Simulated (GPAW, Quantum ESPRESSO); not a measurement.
## Core-hole calculation of the O K edge in TiBrO (Pmmn)

Do two independent programs agree on the O K edge of TiBrO (Pmmn)? The same cell and functional are run with XSpectra and with GPAW.

Main program and level: Quantum ESPRESSO 7.5; core-hole supercells, plane-wave PAW LDA (first program; GPAW 26.7.0 follows as the second).

### Step 1. The starting structure

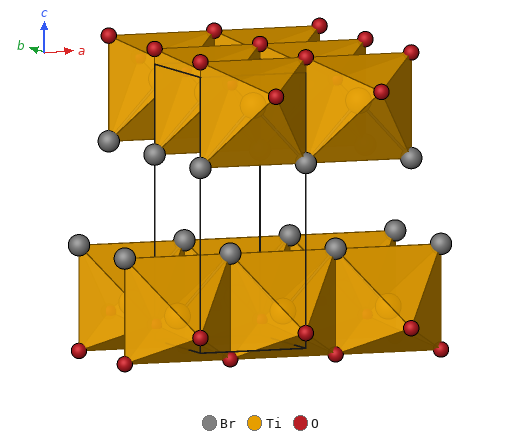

Start, viewed slightly off an axis; bromine grey, titanium orange, oxygen red. 2×2×1 cells are drawn. Some periodic images of atoms are drawn too.

### Step 2. Ground state of the crystal (Quantum ESPRESSO)

A plain self-consistent run shows whether there is a gap, which decides the set-up of the core-hole run.

The PAW data sets are made with ld1.x, with reconstruction data.

File scf.in:

```
&control
   calculation='scf', prefix='x', pseudo_dir='../pp', outdir='tmp', tprnfor=.true.
/
&system
   ibrav=0, nat=6, ntyp=4, nbnd=31
   ecutwfc=52, ecutrho=560
   occupations='smearing', smearing='mv', degauss=0.015
/
&electrons
   conv_thr=6.0e-08, electron_maxstep=120
   mixing_beta=0.5
/
ATOMIC_SPECIES
Br 1.0 Br.lda-n-kjpaw.UPF
Ti 1.0 Ti.lda-spn-kjpaw.UPF
O3 1.0 O.lda-n-kjpaw.UPF
O 1.0 O.lda-n-kjpaw.UPF
CELL_PARAMETERS angstrom
  3.48700000 0.00000000 0.00000000
  0.00000000 3.78700000 0.00000000
  0.00000000 0.00000000 8.52900000
ATOMIC_POSITIONS crystal
Br   0.00000000 0.00000000 0.67200000
Br   0.50000000 0.50000000 0.32800000
Ti   0.50000000 0.00000000 0.88920000
Ti   0.00000000 0.50000000 0.11080000
O3   0.00000000 0.00000000 0.05500000
O    0.50000000 0.50000000 0.94500000
K_POINTS automatic
8 7 3 0 0 0
```

Launch:

```console
OMP_NUM_THREADS=1 mpirun --oversubscribe --bind-to none -np 4 pw.x -nk 4 -in scf.in > scf.out
```

What it wrote:

```text
     [... banner and references ...]
using ibrav=0 with symmetry is DISCOURAGED, use correct ibrav instead

     G-vector sticks info
     --------------------

     Using Slab Decomposition

     bravais-lattice index     =            0
     lattice parameter (alat)  =       6.5895  a.u.
     unit-cell volume          =     760.0497 (a.u.)^3
     number of atoms/cell      =            6
     number of atomic types    =            4
     number of electrons       =        50.00
     number of Kohn-Sham states=           31
     kinetic-energy cutoff     =      52.0000  Ry
     charge density cutoff     =     560.0000  Ry
     scf convergence threshold =      6.0E-08
     mixing beta               =       0.5000
     number of iterations used =            8  plain     mixing
     Exchange-correlation= SLA  PZ   NOGX NOGC
                           (   1   1   0   0   0   0   0)

     celldm(1)=   6.589475  celldm(2)=   0.000000  celldm(3)=   0.000000
     celldm(4)=   0.000000  celldm(5)=   0.000000  celldm(6)=   0.000000

     crystal axes: (cart. coord. in units of alat)
               a(1) = (   1.000000   0.000000   0.000000 )
               a(2) = (   0.000000   1.086034   0.000000 )
               a(3) = (   0.000000   0.000000   2.445942 )

     reciprocal axes: (cart. coord. in units 2 pi/alat)
               b(1) = (  1.000000  0.000000  0.000000 )
               b(2) = (  0.000000  0.920782  0.000000 )
               b(3) = (  0.000000  0.000000  0.408840 )

     PseudoPot. #1 for Br:     Pseudo is Projector augmented-wave + core cor, Zval =  7.0

     PseudoPot. #2 for Ti:     Pseudo is Projector augmented-wave + core cor, Zval = 12.0

     ../pp/O.lda-n-kjpaw.UPF
     Pseudo is Projector augmented-wave + core cor, Zval =  6.0
     Shape of augmentation charge: PSQ
     Using radial grid of 1095 points,  4 beta functions with:
                l(1) =   0
                l(2) =   0
                l(3) =   1
                l(4) =   1
     Q(r) pseudized with 0 coefficients

     ../pp/O.lda-n-kjpaw.UPF
     Pseudo is Projector augmented-wave + core cor, Zval =  6.0
     Shape of augmentation charge: PSQ
     Using radial grid of 1095 points,  4 beta functions with:
                l(1) =   0
                l(2) =   0
                l(3) =   1
                l(4) =   1
     Q(r) pseudized with 0 coefficients

     atomic species   valence    mass     pseudopotential
     Br                7.00     1.00000     Br( 1.00)
     Ti               12.00     1.00000     Ti( 1.00)
     O3                6.00     1.00000     O ( 1.00)
     O                 6.00     1.00000     O ( 1.00)

      4 Sym. Ops. (no inversion) found

   Cartesian axes

     site n.     atom                  positions (alat units)
         1        Br     tau(   1) = (   0.0000000   0.0000000   1.6436731  )
         2        Br     tau(   2) = (   0.5000000   0.5430169   0.8022690  )
         3        Ti     tau(   3) = (   0.5000000   0.0000000   2.1749317  )
         4        Ti     tau(   4) = (   0.0000000   0.5430169   0.2710104  )
         5        O3     tau(   5) = (   0.0000000   0.0000000   0.1345268  )
         6        O      tau(   6) = (   0.5000000   0.5430169   2.3114153  )

     number of k points=    40  Marzari-Vanderbilt smearing, width (Ry)=  0.0150
                       cart. coord. in units 2pi/alat
        k(    1) = (   0.0000000   0.0000000   0.0000000), wk =   0.0119048
        k(    2) = (   0.0000000   0.0000000   0.1362801), wk =   0.0238095
        k(    3) = (   0.0000000   0.1315402   0.0000000), wk =   0.0238095
        k(    4) = (   0.0000000   0.1315402   0.1362801), wk =   0.0476190
        k(    5) = (   0.0000000   0.2630805   0.0000000), wk =   0.0238095
[...]
k(   38) = (  -0.5000000   0.2630805   0.1362801), wk =   0.0476190
        k(   39) = (  -0.5000000   0.3946207   0.0000000), wk =   0.0238095
[...]
iteration # 15     ecut=    52.00 Ry     beta= 0.50
     Davidson diagonalization with overlap
     ethr =  5.08E-10,  avg # of iterations =  7.6

     total energy              =    -837.43942997 Ry
     estimated scf accuracy    <       0.00000183 Ry

     iteration # 16     ecut=    52.00 Ry     beta= 0.50
     Davidson diagonalization with overlap
     ethr =  5.08E-10,  avg # of iterations =  4.1

     total energy              =    -837.43942984 Ry
     estimated scf accuracy    <       0.00000071 Ry

     iteration # 17     ecut=    52.00 Ry     beta= 0.50
     Davidson diagonalization with overlap
     ethr =  5.08E-10,  avg # of iterations =  3.9

     End of self-consistent calculation

          k = 0.0000 0.0000 0.0000 (  4815 PWs)   bands (ev):

   -50.1107 -50.0773 -26.8854 -26.7805 -26.6918 -26.6074 -26.5593 -26.5259
   -12.4720 -11.6927  -8.7248  -8.5422   0.9376   1.0960   1.3668   1.4226
     2.6014   3.0919   3.3384   4.1843   4.2102   4.3418   4.6258   4.6836
     7.2962   7.3061   7.7137   8.3051   8.9673   9.1399   9.5838

          k = 0.0000 0.0000 0.1363 (  4811 PWs)   bands (ev):

   -50.1107 -50.0773 -26.8854 -26.7804 -26.6918 -26.6073 -26.5594 -26.5258
   -12.4716 -11.6928  -8.7558  -8.5100   0.9126   0.9376   1.4232   1.4901
[...]
7.3062   7.3165   7.7039   8.3050   8.9022   9.1979   9.5458

          k = 0.0000 0.1315 0.0000 (  4817 PWs)   bands (ev):

[...]
7.3675   7.6593   7.6729   8.3721   8.6203   8.7103   9.6590

          k = 0.0000 0.1315 0.1363 (  4812 PWs)   bands (ev):

[...]
7.3763   7.6562   7.6705   8.3764   8.5331   8.7745   9.5725

          k = 0.0000 0.2631 0.0000 (  4814 PWs)   bands (ev):

[...]
7.3446   7.5634   8.3027   8.4241   8.5279   8.5482   9.7330

[...]
k = 0.3750 0.2631 0.1363 (  4808 PWs)   bands (ev):

[...]
k = 0.3750 0.3946 0.0000 (  4814 PWs)   bands (ev):

[...]
k = 0.3750 0.3946 0.1363 (  4797 PWs)   bands (ev):

[...]
k =-0.5000 0.0000 0.0000 (  4800 PWs)   bands (ev):

[...]
k =-0.5000 0.0000 0.1363 (  4814 PWs)   bands (ev):

[...]
k =-0.5000 0.1315 0.0000 (  4804 PWs)   bands (ev):

[...]
k =-0.5000 0.1315 0.1363 (  4802 PWs)   bands (ev):

[...]
k =-0.5000 0.2631 0.0000 (  4800 PWs)   bands (ev):

[...]
k =-0.5000 0.2631 0.1363 (  4788 PWs)   bands (ev):

[...]
7.9465   7.9465   8.3259   8.3259   8.5517   8.5517   9.6464

          k =-0.5000 0.3946 0.0000 (  4812 PWs)   bands (ev):

[...]
8.0570   8.0570   8.3537   8.3537   8.9091   8.9091   9.7086

          k =-0.5000 0.3946 0.1363 (  4810 PWs)   bands (ev):

   -50.0865 -50.0865 -26.9482 -26.9482 -26.6264 -26.6264 -26.5933 -26.5933
   -11.4438 -11.4435  -8.1150  -8.1150   0.0003   0.0003   1.6018   1.6019
     2.0900   2.0900   2.4024   2.4025   3.3010   3.3010   3.8048   3.8048
     8.0348   8.0348   8.3727   8.3728   8.8532   8.8532   9.7029

     the Fermi energy is     7.7986 ev

!    total energy              =    -837.43942987 Ry
     total all-electron energy =    -14120.619202 Ry
     estimated scf accuracy    <       0.00000005 Ry
     smearing contrib. (-TS)   =      -0.00208826 Ry
     internal energy E=F+TS    =    -837.43734161 Ry

     The total energy is F=E-TS. E is the sum of the following terms:
     one-electron contribution =    -321.28157487 Ry
     hartree contribution      =     180.57227997 Ry
     xc contribution           =     -68.70446509 Ry
     ewald contribution        =    -148.86849711 Ry
     one-center paw contrib.   =    -479.15508450 Ry

     convergence has been achieved in  17 iterations

     Forces acting on atoms (cartesian axes, Ry/au):

     atom    1 type  1   force =     0.00000000    0.00000000    0.01245843
     atom    2 type  1   force =     0.00000000    0.00000000   -0.01244862
     atom    3 type  2   force =     0.00000000    0.00000000    0.03111238
     atom    4 type  2   force =     0.00000000    0.00000000   -0.03112001
     atom    5 type  3   force =     0.00000000    0.00000000   -0.00408065
     atom    6 type  4   force =     0.00000000    0.00000000    0.00407847

     Total force =     0.047748     Total SCF correction =     0.000272

     XML data file, charge density, pseudopotentials, collected wavefunctions

=------------------------------------------------------------------------------=
   JOB DONE.
=------------------------------------------------------------------------------=
```

Elapsed: 44 s, on 4 MPI ranks of Arm Neoverse V2, shared host; peak memory 0.3 GiB.

Absorbing atoms carry a label of their own (element plus a letter or digit), as the spectrum program needs them as separate species.

The mesh shows no gap, so the system is treated as a metal and the core electron is put at the Fermi level (neutral cell).

### Step 3. Spectrum without a core hole, O atom 5 (Quantum ESPRESSO)

Without a hole the spectrum is the empty density of states of the right symmetry on the absorber, weighted by matrix elements. It needs only the small cell and serves as the baseline.

The absorber has 2 Ti at 1.95 Å and 2 Ti at 2.24 Å (4-fold, site symmetry mm2).

File xspectra.in:

```
&input_xspectra
   calculation='xanes_dipole', edge='K'
   prefix='x', outdir='tmp', xiabs=3, xe0=7.7986
   xonly_plot=.false., x_save_file='xanes.sav'
   xniter=3000, xcheck_conv=20, xerror=0.005
   xcoordcrys=.false., xepsilon(1)=1, xepsilon(2)=0, xepsilon(3)=0
/
&plot
   xnepoint=413, xemin=-10, xemax=45, terminator=.true., cut_occ_states=.true.
   xgamma=0.4
/
&pseudos
   filecore='../O.wfc'
/
&cut_occ
   cut_desmooth=0.1, cut_stepl=0.05, cut_stepu=0.05, cut_ierror=1e-5
/
9 8 4 0 0 0
```

Launch:

```console
OMP_NUM_THREADS=1 mpirun --oversubscribe --bind-to none -np 4 xspectra.x -nk 4 -in xspectra.in > xspectra.out
```

What it wrote:

```text
     [... banner and references ...]
Reading input_file

     calculation: xanes_dipole

     xepsilon  [cartesian coordinates]:   1.000000   0.000000   0.000000

     xonly_plot: FALSE
        => complete calculation: Lanczos + spectrum plot

     filecore (core-wavefunction file): ../O.wfc

     main plot parameters:
        cut_occ_states: TRUE
        gamma_mode:  constant
        -> using xgamma [eV]:  0.40
        xemin [eV]: -10.00
        xemax [eV]:  45.00
        xnepoint:  413
        xe0 [eV]:   7.798600 (energy zero read in input file)

[...]
Results of STEP 1 successfully written in x_save_file
     x_save_file name:
     ->  xanes.sav
     x_save_file version:  2

     ... End STEP 1 ...

     ... Begin STEP 2 ...

     The spectrum is calculated using the following parameters:
        xe0 [eV]:    7.7986
        the occupied states are elimintate from the spectrum
        xemin [eV]: -10.00
        xemax [eV]:  45.00
        xnepoint:  413
        constant broadening parameter [eV]:    0.400
        Core level energy [eV]:  -543.1
         (from electron binding energy of neutral atoms in X-ray data booklet)

     Cross-section successfully written in xanes.dat

     ... End STEP 2 ...

                                END JOB XSpectra
```

The job ended after 4.2 min (4 MPI ranks; peak memory 0.25 GiB).

The O K spectrum, O atom 5, no core hole (energy from the energy zero of the input (xe0, at the border of filled and empty states); intensity scaled to a mean of 1 over the first 20 eV; the points at xe0, where the cut of filled states can leave a spike, are interpolated; polarised curves are means over the symmetry-equivalent atoms):

```csv
E (eV),isotropic,ε ∥ x,ε ∥ y,ε ∥ z
-2.0,0.09,0.11,0.07,0.10
-0.5,0.38,0.44,0.31,0.40
1.0,1.53,1.89,1.10,1.59
2.5,2.06,2.29,1.68,2.23
4.0,0.52,0.51,0.45,0.60
5.5,0.83,0.75,0.84,0.90
7.0,0.87,0.76,0.94,0.89
8.5,1.10,0.94,1.11,1.24
10.0,1.16,0.77,1.49,1.23
11.5,1.12,1.28,1.47,0.61
13.0,0.85,0.97,1.03,0.54
14.5,0.69,0.56,0.90,0.62
16.0,0.66,0.64,0.79,0.56
17.5,0.85,0.75,0.92,0.87
19.0,0.81,0.86,0.59,0.97
20.5,0.65,0.76,0.47,0.72
22.0,0.54,0.59,0.39,0.64
23.5,0.61,0.70,0.38,0.74
25.0,0.54,0.63,0.35,0.64
26.5,0.56,0.63,0.36,0.71
28.0,0.58,0.70,0.40,0.64
29.5,0.62,0.75,0.52,0.61
31.0,0.69,0.52,0.65,0.90
```

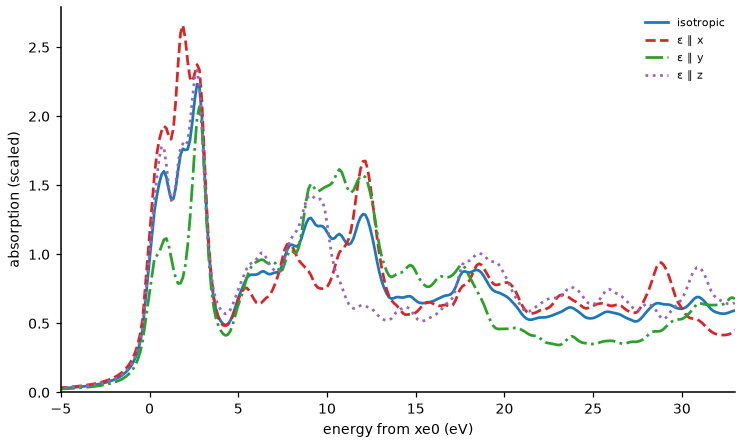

The O K edge, O atom 5, no core hole: main maxima at 0.8, 2.7 and 12.0 eV.

Main maxima below 24 eV (height): 0.8 eV (1.60), 2.7 eV (2.23), 9.1 eV (1.26), 12.0 eV (1.29), 18.4 eV (0.89) and 23.8 eV (0.62). A K edge sees empty p states; the first features are O p mixed into the empty d states of the Ti neighbours, and the broad ones above probably into the cations' higher empty bands.

### Step 4. Another broadening

The final state's lifetime shortens with energy, so measured features broaden above the edge; the saved Lanczos coefficients are redrawn with a width that grows.

File xspectra_plot.in:

```
&input_xspectra
   calculation='xanes_dipole', edge='K'
   prefix='x', outdir='tmp', xiabs=3, xe0=7.7986
   xonly_plot=.true., x_save_file='xanes.sav'
   xniter=3000, xcheck_conv=20, xerror=0.005
   xcoordcrys=.false., xepsilon(1)=1, xepsilon(2)=0, xepsilon(3)=0
/
&plot
   xnepoint=413, xemin=-10, xemax=45, terminator=.true., cut_occ_states=.true.
   gamma_mode='variable', gamma_energy(1)=4, gamma_energy(2)=25, gamma_value(1)=0.3, gamma_value(2)=2.5
/
&pseudos
   filecore='../O.wfc'
/
&cut_occ
   cut_desmooth=0.1, cut_stepl=0.05, cut_stepu=0.05, cut_ierror=1e-5
/
9 8 4 0 0 0
```

Launch:

```console
OMP_NUM_THREADS=1 xspectra.x -in xspectra_plot.in > xspectra_plot.out
```

What it wrote:

```text
     [... banner and references ...]
Reading input_file
     -------------------------------------------------------------------------

     calculation: xanes_dipole

     xonly_plot: TRUE
        => only the spectrum plot

     main plot parameters:
        cut_occ_states: TRUE
        gamma_mode:  variable
        -> first, constant up to point ( 4.00, 0.30) [eV]
        -> then, linear up to point (25.00, 2.50) [eV]
        -> finally, constant up to xemax
        xemin [eV]: -10.00
        xemax [eV]:  45.00
        xnepoint:  413
[...]
xemin [eV]: -10.00
        xemax [eV]:  45.00
        xnepoint:  413
        energy-dependent broadening parameter:
         -> first, constant up to point ( 4.00, 0.30) [eV]
         -> then, linear up to point (25.00, 2.50) [eV]
         -> finally, constant up to xemax
        Core level energy [eV]:  -543.1
         (from electron binding energy of neutral atoms in X-ray data booklet)

     Cross-section successfully written in xanes.dat

     -------------------------------------------------------------------------
                                END JOB XSpectra
     -------------------------------------------------------------------------
[key lines of the parts left out:]
Fermi level [eV]:   8.1630
```

It took 11 s on 1 MPI rank; peak memory 0.05 GiB.

With a Lorentzian half width 0.3 eV up to 4 eV, rising linearly to 2.5 eV at 25 eV, the maxima are 0.8 eV (1.77), 1.9 eV (1.90), 2.8 eV (2.60) and 9.2 eV (1.15).

### Step 5. Reference energy of the supercell (Quantum ESPRESSO)

The photon energy needs a difference of total energies, so the cell and mesh of the coming hole run are first run without a hole.

File scf.in:

```
&control
   calculation='scf', prefix='x', pseudo_dir='../pp', outdir='tmp', tprnfor=.true.
/
&system
   ibrav=0, nat=12, ntyp=3, nbnd=62
   ecutwfc=52, ecutrho=560
   occupations='smearing', smearing='mv', degauss=0.015
/
&electrons
   conv_thr=1.2e-07, electron_maxstep=120
   mixing_beta=0.5
/
ATOMIC_SPECIES
Br 1.0 Br.lda-n-kjpaw.UPF
Ti 1.0 Ti.lda-spn-kjpaw.UPF
O 1.0 O.lda-n-kjpaw.UPF
CELL_PARAMETERS angstrom
  -3.48700000 3.78700000 0.00000000
  -3.48700000 -3.78700000 0.00000000
  3.48700000 0.00000000 8.52900000
ATOMIC_POSITIONS crystal
Br   0.33600000 0.33600000 0.67200000
Br   0.83600000 0.83600000 0.67200000
Br   0.16400000 0.66400000 0.32800000
Br   0.66400000 0.16400000 0.32800000
Ti   0.19460000 0.19460000 0.88920000
Ti   0.69460000 0.69460000 0.88920000
Ti   0.30540000 0.80540000 0.11080000
Ti   0.80540000 0.30540000 0.11080000
O    0.02750000 0.02750000 0.05500000
O    0.52750000 0.52750000 0.05500000
O    0.47250000 0.97250000 0.94500000
O    0.97250000 0.47250000 0.94500000
K_POINTS automatic
5 5 5 0 0 0
```

Launch:

```console
OMP_NUM_THREADS=1 mpirun --oversubscribe --bind-to none -np 4 pw.x -nk 4 -in scf.in > scf.out
```

What it wrote:

```text
     [... banner and references ...]
[banner, memory and clock lines left out]
Found identity + ( -0.5000  0.5000  0.0000) symmetry
     This is a supercell, fractional translations are disabled
     using ibrav=0 with symmetry is DISCOURAGED, use correct ibrav instead

     G-vector sticks info

     bravais-lattice index     =            0
     lattice parameter (alat)  =       9.7281  a.u.
     unit-cell volume          =    1520.0993 (a.u.)^3
[...]
atom    1 type  1   force =     0.00000000    0.00000000    0.01228297
     atom    2 type  1   force =     0.00000000    0.00000000    0.01228181
     atom    3 type  1   force =    -0.00000000    0.00000000   -0.01227195
[...]
atom   11 type  3   force =     0.00000000    0.00000000    0.00387440
     atom   12 type  3   force =     0.00000000    0.00000000    0.00387440

     Total force =     0.064724     Total SCF correction =     0.000620

     XML data file, charge density, pseudopotentials, collected wavefunctions
[key lines of the parts left out:]
!    total energy              =   -1674.87939656 Ry
the Fermi energy is     7.8077 ev
convergence has been achieved in  16 iterations
```

It took 2.3 min on 4 MPI ranks; peak memory 0.53 GiB.

Reference energy: -384241.630 eV with the cores included.

(Continued in part 2 of 4.)

[Banner, clock and machine lines of the logs are left out without a mark of their own.]

[Logs are printed without paths, hosts, clocks, repeated set-up lines and the standing remarks that a program may print on its own settings, such as how far it seeks lower states.]

[Hosts, paths, dates, database ids (printed as entryN), source tags and the programs' standing remarks are cut or masked in the printed files.]

[Lists of maxima count a maximum above −3 eV only where it reaches 4 % of the highest in the window and stands out from its surroundings by 2 % of it (1.5 % where it reaches 55 %); shoulders and weaker maxima are passed over, and of the rest the first, up to two pre-edge ones and the few strongest are named.]
